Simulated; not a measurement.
## A scaling study of G0W0 on InHO2 (Pnnm)

Aim: time one G0W0 calculation on InHO2 (Pnnm) in larger cells, without symmetry and on fewer threads.

Program: an electronic-structure code. Level of theory: G0W0 on LDA, plane waves, PAW. Results are calculated unless marked as measured.

### 1. Starting point

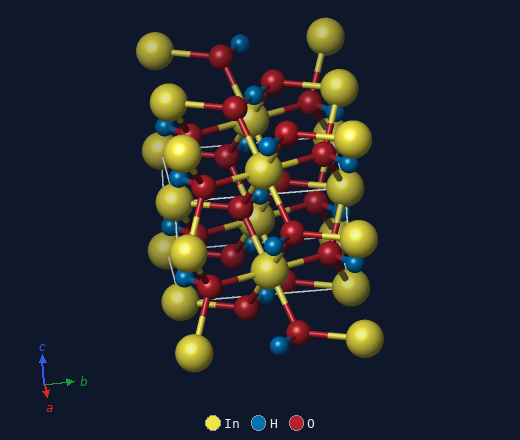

The starting structure, seen slightly off an axis (indium yellow, hydrogen blue, oxygen red). 2×1×2 cells are drawn. Some periodic images of atoms are drawn too.

As a file:

```cif
data_structure
_symmetry_space_group_name_H-M 'P 1'
_symmetry_Int_Tables_number 1
_cell_length_a 4.5239
_cell_length_b 5.2806
_cell_length_c 3.2885
_cell_angle_alpha 90.000
_cell_angle_beta 90.000
_cell_angle_gamma 90.000
_cell_volume 78.56
loop_
_atom_site_label
_atom_site_type_symbol
_atom_site_fract_x
_atom_site_fract_y
_atom_site_fract_z
_atom_site_occupancy
In1 In 0.50000 0.50000 0.50000 1
In2 In 0.00000 0.00000 0.00000 1
H3 H 0.50000 0.00000 0.50000 1
H4 H 0.00000 0.50000 0.00000 1
O5 O 0.27966 0.86937 0.50000 1
O6 O 0.72034 0.13063 0.50000 1
O7 O 0.22034 0.36937 0.00000 1
O8 O 0.77966 0.63063 0.00000 1
```

The cell and positions are those that the Materials Project relaxed with its own functionals (PBE, PBE+U or r2SCAN), kept fixed. The default PAW set here is soft_2. Its files were made with PBE.

### 2. 8 atoms (1×1×1 cells), 2×2×4 mesh

G0W0 replaces the xc potential by the self-energy, built once from these orbitals. Only a window of levels is corrected, while the sums run over the empty bands that the input names.

input.yaml

```yaml
crystal:
  lattice:
    - [4.52393272, 0.0, 0.0]
    - [0.0, 5.28057867, 0.0]
    - [0.0, 0.0, 3.28850539]
  atoms:
    - { symbol: In, position: [0.5, 0.5, 0.5] }
    - { symbol: In, position: [0.0, 0.0, 0.0] }
    - { symbol: H, position: [0.5, 0.0, 0.5] }
    - { symbol: H, position: [0.0, 0.5, 0.0] }
    - { symbol: O, position: [0.27965593, 0.86936863, 0.5] }
    - { symbol: O, position: [0.72034407, 0.13063137, 0.5] }
    - { symbol: O, position: [0.22034407, 0.36936863, 0.0] }
    - { symbol: O, position: [0.77965593, 0.63063137, 0.0] }
kpoints:
  mp_grid: { grid: [2, 2, 4] }
hamiltonian:
  xc: lda
scf:
  occupations: { method: fixed }
gw:
  n_empty_bands: 82
  ecut_chi: 60.0
  qp_bands: [v1, c1]
  qp_kpoints: band_edges
  screening: { model: contour_deformation }
```

Started as:

```
dft run input.yaml --threads 16 --pin off --max-ram 36864MiB --backend cpu --events-out ev --progress --plain --runs-dir out
```

Numbers of over 12 decimals in the logs are rounded to 6 here.

Log:

```text
Engine: dft, aarch64-unknown-linux-gnu
Pseudopotentials: kind: paw
Pseudopotential: In, paw, valence charge 13, recommended cutoff 420 eV (normal), In.paw
Pseudopotential: H, paw, valence charge 1, recommended cutoff 420 eV (normal), H.paw
Pseudopotential: O, paw, valence charge 6, recommended cutoff 420 eV (normal), O.paw
Functional definition: SPW92
  exchange = slater_x
  correlation = pw_c
Crystal: 8 atoms, lattice volume = 78.559 Å³
Basis set: ecut = 420 eV, 1541 PW (Γ)
Bands: 34, of which v1, the nominal top of the filled ones, is band 26 counted from 1 (25 counted from 0)
Symmetry: 8 space group operations
Space group: Pnnm (ITA 58), of the structure as read, at distance tolerance 4.3e-5 Å
k-points: 12 of 16
Non-local potential: In, projectors of the file, l = 0: 2, l = 1: 2, l = 2: 2, l = 3: 2
Non-local potential: H, projectors of the file, l = 0: 2, l = 1: 1
Non-local potential: O, projectors of the file, l = 0: 2, l = 1: 2, l = 2: 1
PAW form: soft (Blöchl's): semilocal exchange-correlation on the pseudo side does not see the compensation charge
PAW frozen core: In, regenerated for the run's functional, and the local potential with it (the file was generated under x = pbe(κ = 0.804, μ = 0.219515), c = pbe(β = 0.066725))
PAW frozen core: O, regenerated for the run's functional, and the local potential with it (the file was generated under x = pbe(κ = 0.804, μ = 0.219515), c = pbe(β = 0.066725))
PAW one-centre angular grid: In, 590 points (default); XC on 64 Gauss nodes
PAW one-centre angular grid: H, 110 points (default); XC on 64 Gauss nodes
PAW one-centre angular grid: O, 110 points (default); XC on 64 Gauss nodes
Initial density: superposition of atomic densities (neutral atoms: chi_scale 0, normalization atom), corrected by the library's trained network
Initial wavefunctions: pseudopotential atomic-orbital guess
Functional: x = slater, c = lda
SCF iter   1: F=—  HF=-13168.333605 eV  |F-HF|=—  |Δ(HF+E_count)|=         —  Δρ=1.75e-2  dr2=2.11e-1  ethr=1.77e-3  ⟨swp⟩=5.0  Hψ=1427  notcnv=0  defer=72
preconditioner: auto → Resta (q_TF=auto, 2.547 Å⁻¹)  ε∞=4.1  [insulator: Δε(μ)=1.773 eV  Ē_g=17.134 eV  n_scr=20 (ndim 8)  ℏωp=30.2 eV  f_vac=0.020  ε∞_Penn≈4.1]
SCF iter   2: F=—  HF=-13168.272964 eV  |F-HF|=—  |Δ(HF+E_count)|=   6.06e-2  Δρ=5.20e-3  dr2=1.19e-2  ethr=4.06e-4  ⟨swp⟩=2.4  Hψ=706  notcnv=0  defer=69
SCF iter   3: F=—  HF=-13168.268826 eV  |F-HF|=—  |Δ(HF+E_count)|=   4.14e-3  Δρ=2.04e-3  dr2=2.84e-3  ethr=2.29e-5  ⟨swp⟩=2.1  Hψ=634  notcnv=0  defer=72
SCF iter   4: F=—  HF=-13168.267847 eV  |F-HF|=—  |Δ(HF+E_count)|=   9.79e-4  Δρ=4.05e-4  dr2=8.41e-5  ethr=5.46e-6  ⟨swp⟩=2.0  Hψ=533  notcnv=0  defer=72
SCF iter   5: F=—  HF=-13168.267846 eV  |F-HF|=—  |Δ(HF+E_count)|=   6.93e-7  Δρ=8.72e-5  dr2=4.31e-6  ethr=1.62e-7  ⟨swp⟩=2.2  Hψ=588  notcnv=0  defer=42
SCF iter   6: F=—  HF=-13168.267848 eV  |F-HF|=—  |Δ(HF+E_count)|=   1.45e-6  Δρ=1.21e-5  dr2=1.06e-7  ethr=8.30e-9  ⟨swp⟩=2.4  Hψ=668  notcnv=0  defer=42
SCF iter   7: F=-13168.267848 eV  HF=-13168.267848 eV  |F-HF|=1.38e-9  |Δ(HF+E_count)|=   8.64e-9  Δρ=2.51e-6  dr2=3.90e-9  ethr=1.92e-10  ⟨swp⟩=8.7  Hψ=1529  notcnv=0
SCF 1 converged in 7 iterations: F = -13168.267848 eV  dr2 = 3.90e-9
[...]
NSCF: frozen V_eff on 12 k-points
G₀W₀ screening: q 1/12
[... further progress lines ...]
SCF converged after 7 iterations
Free energy (F): -13168.267848 eV
Harris-Foulkes:  -13168.267848 eV  (|F-HF|=1.38e-9)
Internal energy: -13168.267848 eV  (E = F + TS)
E sigma→0 (E₀):  -13168.267848 eV
Fermi energy:    7.225437 eV
--- Per-component energies (eV) ---
  E_band       = -53.380237
  E_kinetic    = 1215.731714
  E_local      = -3373.325506  (includes V_loc(G=0)·N_el)
  E_nonlocal   = 951.508612
  E_hartree    = 1260.377582
  E_xc         = -730.681611
  E_vxc        = -593.863906  (∫ρ·V_xc dr)
  E_paw        = -8633.133804  (= ΣΔE_a)
  E_vpaw       = -774.196414  (= ΣTr[D̂ρ^β])
  E_aug_tail   = 0.008203  (compensation charges beyond the density's cutoff)
  E_ewald      = -3859.709796
  E_core_change = 0.956759  (= ΣΔE_core)
  E_smearing   = -0.000000  (= −TS)
  E_closure    = 0.000000  (closes the sum)
  Σ components = -13168.267848   (vs F -13168.267848, Δ=0.00e0)
--- Band table (eV; the first three rows and the last of 12) ---
  k-point 0: bands = [... 22 lower, 6.9377, 7.0200, 7.1530, 7.2254, 9.1602, 13.8623, 14.2600, 15.3944, ... 4 higher]
  k-point 1: bands = [... 22 lower, 6.3956, 6.5408, 6.7051, 7.0864, 11.2207, 14.4220, 15.8295, 16.6270, ... 4 higher]
  k-point 2: bands = [... 22 lower, 5.5394, 5.5394, 6.8193, 6.8193, 13.5647, 13.5647, 16.3319, 16.3319, ... 4 higher]
  k-point 11: bands = [... 22 lower, 6.0842, 6.0842, 6.7429, 6.7429, 13.0964, 13.0964, 15.8092, 15.8092, ... 4 higher]
--- G₀W₀: contour deformation, 6 samples at zero and on the imaginary axis and 1 off it, 16 q-points, 82 empty bands' worth ---
  eigenvalues of the whole cell's RPA ε∞ on this k-mesh (on a slab, of 1 + 4πα/V) = 4.8001, 5.3329, 5.7800; static W/v taken at q = 0 is 0.184740
  gw.qp_kpoints: band_edges: 12 of 12 stored k-points solved, in 1 pass; an edge of the gap read off the rows below is read off those points alone
  `?` marks the rows in doubt; gw_qp.tsv's column doubts and the gw_qp event give each row's grounds
    ik  band        ε_KS         Σx   Σc(E_QP)       V_xc       Z   E_QP_lin       E_QP  E_QP is
     0    26      7.2254   -27.3974     4.8794   -22.3372  0.7474     7.0439     7.0446  root
     0    27      9.1602   -12.4407    -3.5252   -17.0294  0.8059    10.2544    10.2237  root
     1    26      7.0864   -26.8163     4.9901   -21.6935  0.7448     6.9532     6.9536  root
     1    27     11.2207   -14.0657    -3.4530   -18.8937  0.7898    12.6650    12.5957  root
     2    26      6.8193   -26.5563     5.0301   -21.3175  0.7436     6.6095     6.6105  root
     2    27     13.5647   -13.3780    -4.3978   -19.5003  0.7786    15.4711    15.2892  root ?
     3    26      7.1917   -27.1933     4.8688   -22.1571  0.7468     7.0237     7.0243  root
     3    27     11.9898   -13.8439    -3.5938   -18.8780  0.7857    13.5111    13.4301  root
     4    26      6.9161   -26.6246     5.0079   -21.4306  0.7438     6.7293     6.7301  root
     4    27     12.9171   -13.7644    -3.9967   -19.3491  0.7808    14.6241    14.5051  root ?
     5    26      7.0990   -26.9558     5.0144   -21.7677  0.7448     6.9247     6.9254  root
     5    27     13.8159   -13.2120    -4.5609   -19.5391  0.7815    15.7954    15.5821  root ?
     6    26      6.7577   -26.7524     4.9050   -21.6278  0.7446     6.5369     6.5380  root
     6    27     11.8525   -12.9224    -3.7445   -18.1136  0.7927    13.3799    13.2992  root
     7    26      7.0446   -27.2895     4.8598   -22.2666  0.7477     6.8809     6.8815  root
     7    27     12.9210   -13.7152    -3.9852   -19.3216  0.7821    14.6712    14.5422  root ?
     8    26      7.0581   -27.4300     4.7979   -22.4577  0.7492     6.8830     6.8837  root
     8    27     13.7711   -13.8715    -4.3307   -19.9549  0.7764    15.7252    15.5238  root ?
     9    26      7.0175   -26.9173     5.0408   -21.6879  0.7443     6.8280     6.8289  root
     9    27     12.8702   -13.9706    -4.0786   -19.6855  0.7823    14.6439    14.5065  root ?
    10    26      6.9261   -26.7432     5.0247   -21.5178  0.7438     6.7244     6.7253  root
    10    27     13.1703   -13.5773    -4.2118   -19.4689  0.7836    15.0084    14.8500  root ?
    11    26      6.7429   -26.4840     5.0347   -21.2057  0.7426     6.4978     6.4993  root
    11    27     13.0964   -12.4531    -4.2148   -18.3060  0.7911    14.8716    14.7345  root ?
```

Run time: 2.9 s. Hardware: 16 threads of Arm Neoverse V2, shared host; peak memory 0.65 GiB.

This step gave:

* bands summed: 108
* RPA ε∞ on this mesh (eigenvalues): 4.800, 5.333, 5.780
* plane waves in the screening matrix: 75
* q-points in the mesh: 16
* G0W0 gap on the mesh: 3.179 eV
* k of the valence top: 0, 0, 0
* k of the conduction bottom: 0, 0, 0
* starting gap on the mesh: 1.935 eV
* Z at the valence top: 0.7474
* Z at the conduction bottom: 0.8059
* least direct G0W0 gap on the computed points: 3.179 eV

The gap on the mesh goes from 1.93 eV to 3.18 eV, a correction of +1.24 eV. Between the two edge states, bare exchange in place of the xc potential would open the gap by 9.65 eV, and correlation takes back 8.40 eV.

### 3. No symmetry, 2×2×4 mesh

input.yaml, as its differences from that of step 2:

```diff
@@ -14,2 +14,3 @@
     - { symbol: O, position: [0.77965593, 0.63063137, 0.0] }
+  symmetry: { detect: false }
 kpoints:
```

Log:

```text
[...]
Crystal: 8 atoms, lattice volume = 78.559 Å³
Basis set: ecut = 420 eV, 1541 PW (Γ)
Bands: 34, of which v1, the nominal top of the filled ones, is band 26 counted from 1 (25 counted from 0)
Symmetry: 1 space group operations
k-points: 12 of 16 (time reversal used)
[...]
9    27     12.8702   -13.9706    -4.0786   -19.6855  0.7823    14.6439    14.5065  root ?
    10    26      6.9261   -26.7433     5.0247   -21.5178  0.7438     6.7243     6.7253  root
    10    27     13.1703   -13.5773    -4.2118   -19.4689  0.7836    15.0084    14.8501  root ?
    11    26      6.7428   -26.4840     5.0347   -21.2058  0.7426     6.4977     6.4992  root
    11    27     13.0964   -12.4531    -4.2148   -18.3060  0.7911    14.8716    14.7345  root ?
[key lines of the parts left out:]
SCF converged after 8 iterations
Free energy (F): -13168.267848 eV
Fermi energy:    7.225427 eV
```

Elapsed: 3.5 s, on 16 threads; peak memory 0.93 GiB.

This step gave:

```yaml
bands_summed: 108
rpa_eps_infinity_on_this_mesh_eigenvalues: 4.800, 5.333, 5.780
plane_waves_in_the_screening_matrix: 75
g0w0_gap_on_the_mesh: 3.179 eV
k_of_the_valence_top: 0, 0, 0
k_of_the_conduction_bottom: 0, 0, 0
starting_gap_on_the_mesh: 1.935 eV
least_direct_g0w0_gap_on_the_computed_points: 3.179 eV
```

Against the run with 2×2×4 mesh, 82 empty bands, screening to 60 eV, the gap moves by +0.000 eV.

### 4. 1 thread, 2×2×4 mesh

input.yaml, as its differences from that of step 3:

```diff
@@ -14,3 +14,2 @@
     - { symbol: O, position: [0.77965593, 0.63063137, 0.0] }
-  symmetry: { detect: false }
 kpoints:
```

Started as:

```
dft run input.yaml --threads 1 --pin off --max-ram 36864MiB --backend cpu --events-out ev --progress --plain --runs-dir out
```

Log:

```text
[...]
Crystal: 8 atoms, lattice volume = 78.559 Å³
Basis set: ecut = 420 eV, 1541 PW (Γ)
Bands: 34, of which v1, the nominal top of the filled ones, is band 26 counted from 1 (25 counted from 0)
Symmetry: 8 space group operations
[...]
k-points: 12 of 16
[...]
9    27     12.8702   -13.9706    -4.0786   -19.6855  0.7823    14.6439    14.5065  root ?
    10    26      6.9261   -26.7432     5.0247   -21.5178  0.7438     6.7244     6.7253  root
    10    27     13.1703   -13.5773    -4.2118   -19.4689  0.7836    15.0084    14.8500  root ?
    11    26      6.7429   -26.4840     5.0347   -21.2057  0.7426     6.4978     6.4993  root
    11    27     13.0964   -12.4531    -4.2148   -18.3060  0.7911    14.8716    14.7345  root ?
[key lines of the parts left out:]
SCF converged after 7 iterations
Free energy (F): -13168.267848 eV
Fermi energy:    7.225437 eV
```

Elapsed: 20 s, on 1 thread; peak memory 0.32 GiB.

(Unchanged from step 3.)

Against the run with 2×2×4 mesh, 82 empty bands, screening to 60 eV, the gap moves by +0.000 eV.

### 5. 2 threads, 2×2×4 mesh

input.yaml is that of step 4.

Started as:

```
dft run input.yaml --threads 2 --pin off --max-ram 36864MiB --backend cpu --events-out ev --progress --plain --runs-dir out
```

Log:

```text
[...]
Crystal: 8 atoms, lattice volume = 78.559 Å³
Basis set: ecut = 420 eV, 1541 PW (Γ)
Bands: 34, of which v1, the nominal top of the filled ones, is band 26 counted from 1 (25 counted from 0)
Symmetry: 8 space group operations
[...]
k-points: 12 of 16
[...]
9    27     12.8702   -13.9706    -4.0786   -19.6855  0.7823    14.6439    14.5065  root ?
    10    26      6.9261   -26.7432     5.0247   -21.5178  0.7438     6.7244     6.7253  root
    10    27     13.1703   -13.5773    -4.2118   -19.4689  0.7836    15.0084    14.8500  root ?
    11    26      6.7429   -26.4840     5.0347   -21.2057  0.7426     6.4978     6.4993  root
    11    27     13.0964   -12.4531    -4.2148   -18.3060  0.7911    14.8716    14.7345  root ?
[key lines of the parts left out:]
SCF converged after 7 iterations
Free energy (F): -13168.267848 eV
Fermi energy:    7.225437 eV
```

Wall time 10 s (2 threads); peak memory 0.34 GiB; 20 s of CPU time.

(Unchanged from step 3.)

Against the run with 2×2×4 mesh, 82 empty bands, screening to 60 eV, the gap moves by +0.000 eV.

### 6. 4 threads, 2×2×4 mesh

input.yaml is that of step 5.

Started as:

```
dft run input.yaml --threads 4 --pin off --max-ram 36864MiB --backend cpu --events-out ev --progress --plain --runs-dir out
```

Log:

```text
[...]
Crystal: 8 atoms, lattice volume = 78.559 Å³
Basis set: ecut = 420 eV, 1541 PW (Γ)
Bands: 34, of which v1, the nominal top of the filled ones, is band 26 counted from 1 (25 counted from 0)
Symmetry: 8 space group operations
[...]
k-points: 12 of 16
[...]
9    27     12.8702   -13.9706    -4.0786   -19.6855  0.7823    14.6439    14.5065  root ?
    10    26      6.9261   -26.7432     5.0247   -21.5178  0.7438     6.7244     6.7253  root
    10    27     13.1703   -13.5773    -4.2118   -19.4689  0.7836    15.0084    14.8500  root ?
    11    26      6.7429   -26.4840     5.0347   -21.2057  0.7426     6.4978     6.4993  root
    11    27     13.0964   -12.4531    -4.2148   -18.3060  0.7911    14.8716    14.7345  root ?
[key lines of the parts left out:]
SCF converged after 7 iterations
Free energy (F): -13168.267848 eV
Fermi energy:    7.225437 eV
```

Wall time 6.3 s (4 threads); peak memory 0.41 GiB; 22 s of CPU time.

Numbers from this step:

* bands summed: 108
* RPA ε∞ on this mesh (eigenvalues): 4.800, 5.333, 5.780
* plane waves in the screening matrix: 75
* G0W0 gap on the mesh: 3.179 eV
* k of the valence top: 0, 0, 0
* k of the conduction bottom: 0, 0, 0
* starting gap on the mesh: 1.935 eV
* least direct G0W0 gap on the computed points: 3.179 eV

Against the run with 2×2×4 mesh, 82 empty bands, screening to 60 eV, the gap moves by +0.000 eV.

### 7. 8 threads, 2×2×4 mesh

input.yaml is that of step 6.

Started as:

```
dft run input.yaml --threads 8 --pin off --max-ram 36864MiB --backend cpu --events-out ev --progress --plain --runs-dir out
```

Log:

```text
[...]
Crystal: 8 atoms, lattice volume = 78.559 Å³
Basis set: ecut = 420 eV, 1541 PW (Γ)
Bands: 34, of which v1, the nominal top of the filled ones, is band 26 counted from 1 (25 counted from 0)
Symmetry: 8 space group operations
[...]
k-points: 12 of 16
[...]
9    27     12.8702   -13.9706    -4.0786   -19.6855  0.7823    14.6439    14.5065  root ?
    10    26      6.9261   -26.7432     5.0247   -21.5178  0.7438     6.7244     6.7253  root
    10    27     13.1703   -13.5773    -4.2118   -19.4689  0.7836    15.0084    14.8500  root ?
    11    26      6.7429   -26.4840     5.0347   -21.2057  0.7426     6.4978     6.4993  root
    11    27     13.0964   -12.4531    -4.2148   -18.3060  0.7911    14.8716    14.7345  root ?
[key lines of the parts left out:]
SCF converged after 7 iterations
Free energy (F): -13168.267848 eV
Fermi energy:    7.225437 eV
```

Run time: 3.8 s. Hardware: 8 threads; peak memory 0.53 GiB.

(Unchanged from step 3.)

Against the run with 2×2×4 mesh, 82 empty bands, screening to 60 eV, the gap moves by +0.000 eV.

### 8. 16 atoms (1×1×2 cells), 2×2×2 mesh

input.yaml

```yaml
crystal:
  lattice:
    - [4.52393272, 0.0, 0.0]
    - [0.0, 5.28057867, 0.0]
    - [0.0, 0.0, 6.57701078]
  atoms:
    - { symbol: In, position: [0.5, 0.5, 0.25] }
    - { symbol: In, position: [0.0, 0.0, 0.0] }
    - { symbol: H, position: [0.5, 0.0, 0.25] }
    - { symbol: H, position: [0.0, 0.5, 0.0] }
    - { symbol: O, position: [0.27965593, 0.86936863, 0.25] }
    - { symbol: O, position: [0.72034407, 0.13063137, 0.25] }
    - { symbol: O, position: [0.22034407, 0.36936863, 0.0] }
    - { symbol: O, position: [0.77965593, 0.63063137, 0.0] }
    - { symbol: In, position: [0.5, 0.5, 0.75] }
    - { symbol: In, position: [0.0, 0.0, 0.5] }
    - { symbol: H, position: [0.5, 0.0, 0.75] }
    - { symbol: H, position: [0.0, 0.5, 0.5] }
    - { symbol: O, position: [0.27965593, 0.86936863, 0.75] }
    - { symbol: O, position: [0.72034407, 0.13063137, 0.75] }
    - { symbol: O, position: [0.22034407, 0.36936863, 0.5] }
    - { symbol: O, position: [0.77965593, 0.63063137, 0.5] }
kpoints:
  mp_grid: { grid: [2, 2, 2] }
hamiltonian:
  xc: lda
scf:
  occupations: { method: fixed }
gw:
  n_empty_bands: 164
  ecut_chi: 60.0
  qp_bands: [v1, c1]
  qp_kpoints: band_edges
  screening: { model: contour_deformation }
```

Started as:

```
dft run input.yaml --threads 16 --pin off --max-ram 36864MiB --backend cpu --events-out ev --progress --plain --runs-dir out
```

Log:

```text
[...]
Crystal: 16 atoms, lattice volume = 157.118 Å³
Basis set: ecut = 420 eV, 3067 PW (Γ)
Bands: 68, of which v1, the nominal top of the filled ones, is band 52 counted from 1 (51 counted from 0)
Symmetry: 16 space group operations
[...]
k-points: 8
[...]
5    53     12.9210   -13.7152    -3.9859   -19.3216  0.7821    14.6701    14.5416  root ?
     6    52      7.0175   -26.9173     5.0402   -21.6879  0.7443     6.8274     6.8283  root
     6    53     12.8702   -13.9706    -4.0795   -19.6855  0.7823    14.6424    14.5056  root ?
     7    52      6.9261   -26.7432     5.0241   -21.5178  0.7438     6.7237     6.7247  root
     7    53     13.1703   -13.5773    -4.2125   -19.4689  0.7836    15.0071    14.8493  root ?
[key lines of the parts left out:]
SCF converged after 7 iterations
Free energy (F): -26336.535696 eV
Fermi energy:    7.225439 eV
```

Elapsed: 7.2 s, on 16 threads; peak memory 1.4 GiB.

This step gave:

```
bands summed                                 : 216
RPA ε∞ on this mesh (eigenvalues)            : 4.800, 5.333, 5.780
plane waves in the screening matrix          : 159
G0W0 gap on the mesh                         : 3.179 eV
k of the valence top                         : 0, 0, 0
k of the conduction bottom                   : 0, 0, 0
starting gap on the mesh                     : 1.935 eV
least direct G0W0 gap on the computed points : 3.179 eV
```

The gap on the mesh goes from 1.93 eV to 3.18 eV, a correction of +1.24 eV. Between the two edge states, bare exchange in place of the xc potential would open the gap by 9.65 eV, and correlation takes back 8.40 eV.

(Continued in part 2 of 2.)

[Paths, hosts, dates, memory and timing lines, banners, echoed tables and standing remarks are left out of the program output.]

[Logs are printed without paths, hosts, clocks, repeated set-up lines and the standing remarks that a program may print on its own settings, such as how far it seeks lower states.]

[Runs of the session that timed out or met a known fault of the program may be left out.]

[Cells called generated may have been cut or substituted from an entry of the Crystallography Open Database or the Materials Project.]

[Hosts, paths, dates, database ids (printed as entryN), source tags and the programs' standing remarks are cut or masked in the printed files.]
